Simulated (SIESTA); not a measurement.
## Energy of KI along an even scaling of the cell

System: KI (2 atoms in the cell).
Method: Kohn-Sham DFT of a periodic cell, PBE, PseudoDojo 0.4 standard, converted to PSML, no spin polarisation (SIESTA 5.4.2).

The 7 runs differ only in the geometry, by an even scaling of the cell at fixed fractional positions. The structure derives from an entry of the Crystallography Open Database.

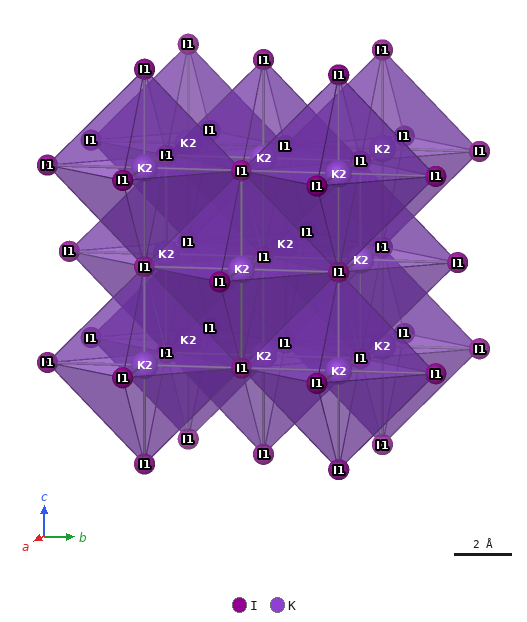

Figure 1. The structure of run 4 (polyhedral view of the cell 4 times as large as that of the calculation, set on its symmetry axes, seen slightly off an axis; polyhedra are completed across the faces of the cell; atoms are numbered from 1 in the order of the input).

## Input of run 4
```
SystemName                      KI
SystemLabel                     KI
NumberOfSpecies                 2
NumberOfAtoms                   2
%block ChemicalSpeciesLabel
  1  53 I
  2  19 K
%endblock ChemicalSpeciesLabel

UseStructFile                   true

%block kgrid.MonkhorstPack
    7   0   0  0.0
    0   7   0  0.0
    0   0   7  0.0
%endblock kgrid.MonkhorstPack
XC.Functional                   GGA
XC.Authors                      PBE
PAO.BasisSize                   DZP
PAO.EnergyShift                 0.002 Ry
Mesh.Cutoff                     800 Ry
OccupationFunction              FD
ElectronicTemperature           0.05 eV
MaxSCFIterations                120
SCF.MustConverge                false
SCF.Mixer.Method                Pulay
SCF.Mixer.Weight                0.25
SCF.Mixer.History               8
SCF.DM.Tolerance                5.0e-05
SCF.H.Tolerance                 1.0e-03 eV
WriteForces                     true
Charge.Mulliken                 end
Charge.Hirshfeld                end
Charge.Voronoi                  end
SaveRho                         true
SaveElectrostaticPotential      true
%block PAO.Basis
  K 5
  n=3 0 1
    4.024
  n=4 0 2
    9.500 0.000
  n=3 1 1
    4.801
  n=4 1 1
    9.500
  n=3 2 1
    7.000
%endblock PAO.Basis
```

## File KI.STRUCT_IN of run 4
```
   0.0000000000     3.5327750000     3.5327750000
   3.5327750000     0.0000000000     3.5327750000
   3.5327750000     3.5327750000     0.0000000000
2
1  53    0.5000000000     0.5000000000     0.5000000000
2  19    0.0000000000     0.0000000000     0.0000000000
```

Command:
```bash
siesta < KI.fdf > KI.out 2>&1
```

Lattice vectors (Å) and fractional positions of run 4:
```
   0.000000    3.532775    3.532775
   3.532775    0.000000    3.532775
   3.532775    3.532775    0.000000
I   0.500000  0.500000  0.500000
K   0.000000  0.000000  0.000000
```

Run 5 has the same physical settings and fractional positions; its lattice vectors (Å) are:
```
   0.000000    3.556172    3.556172
   3.556172    0.000000    3.556172
   3.556172    3.556172    0.000000
```

## Results, with one run withheld

| run | volume per atom (Å³) | free energy per atom, from the lowest run given (meV) | pressure (GPa) | gap on the mesh (eV) |
| --- | --- | --- | --- | --- |
| 1 | 41.445 | 21.98 | 1.57 | 4.23 |
| 2 | 42.327 | 14.29 | 1.23 | 4.18 |
| 3 | 43.209 | 8.44 | 0.91 | 4.12 |
| 4 | 44.091 | 4.26 | 0.62 | 4.07 |
| 5 | 44.973 | ? | ? | ? |
| 6 | 45.854 | 0.17 | 0.14 | 3.97 |
| 7 | 46.736 | 0.00 | −0.07 | 3.93 |

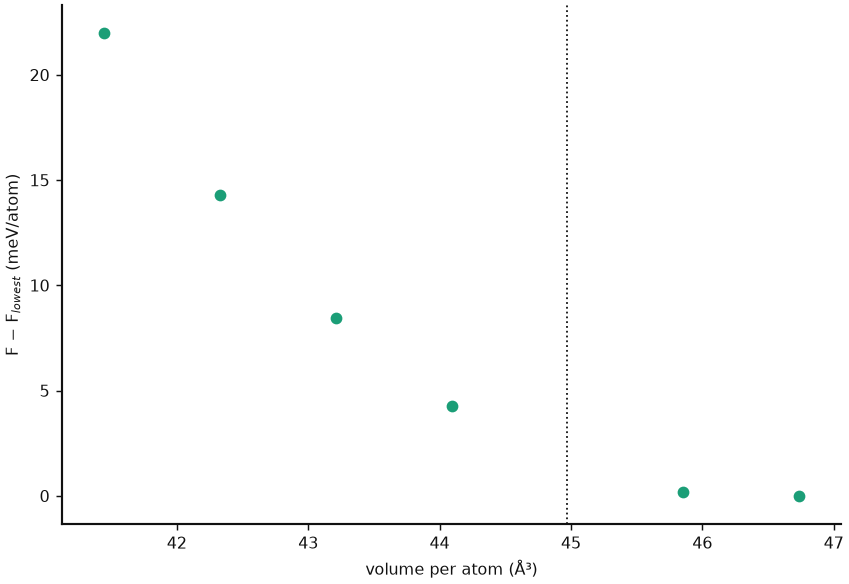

Figure 2. Free energy per atom of the runs given; the dotted line marks run 5.

Fit the runs given and predict run 5.

A cubic polynomial in V^(−2/3) (the Birch–Murnaghan form), fitted to the 6 runs given, misses them by at most 0.01 meV per atom. With x = V^(−2/3) − 0.08038 Å⁻², it reads F = 5.11 + 3509.3 x + 6.0126e+05 x² + 2.2809e+06 x³ (meV per atom). At run 5 it gives 1.55 meV per atom, and the run itself gives 1.55. The slope of the fit gives a pressure −dF/dV of 0.37 GPa there, and the run prints 0.37 GPa. The fit has its minimum at 46.429 Å³ per atom, where V d²F/dV² gives 10.7 GPa: the bulk modulus at this level, since symmetry fixes the shape and the positions. The gap on the mesh goes, without turning, from 4.23 eV in run 1 to 3.93 eV in run 7; run 5 has 4.02 eV. These are gaps of this functional on this mesh, which can miss the band edges; they aren't the measured gap.

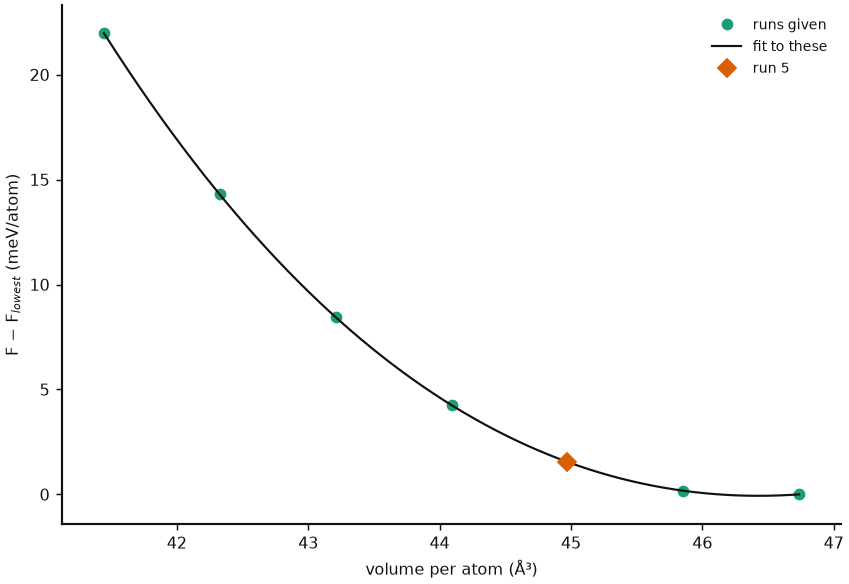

Figure 3. The fit and the withheld run.

## Some lines of the output (run 5)
```
[...]
outcell: Cell volume (Ang**3)        :     89.9452
stepf: Fermi-Dirac step function
siesta: Etot    =     -1172.561454
siesta: FreeEng =     -1172.561454
        iscf     Eharris(eV)        E_KS(eV)     FreeEng(eV)     dDmax    Ef(eV) dHmax(eV)
siesta: E_KS(eV) =            -1172.6520
siesta: E_KS - E_eggbox =     -1172.6520
siesta: Etot    =     -1172.651959
siesta: FreeEng =     -1172.651959
siesta:         Fermi =      -4.098781
siesta: Cell volume =         89.945223 Ang**3
    Orbital volume contribution        =           2.855047 eV
```

Notes: Points of doubt noted for this run: mulliken charges of long orbitals. With a small basis of atomic orbitals these values can differ much from converged plane-wave results.

Cost: 7 timed runs behind this (PBE single point; inputs of 2 atoms) needed 21 to 26 s of wall time each (median 23 s), on one thread of Arm Neoverse V2. The hosts were shared with other jobs.
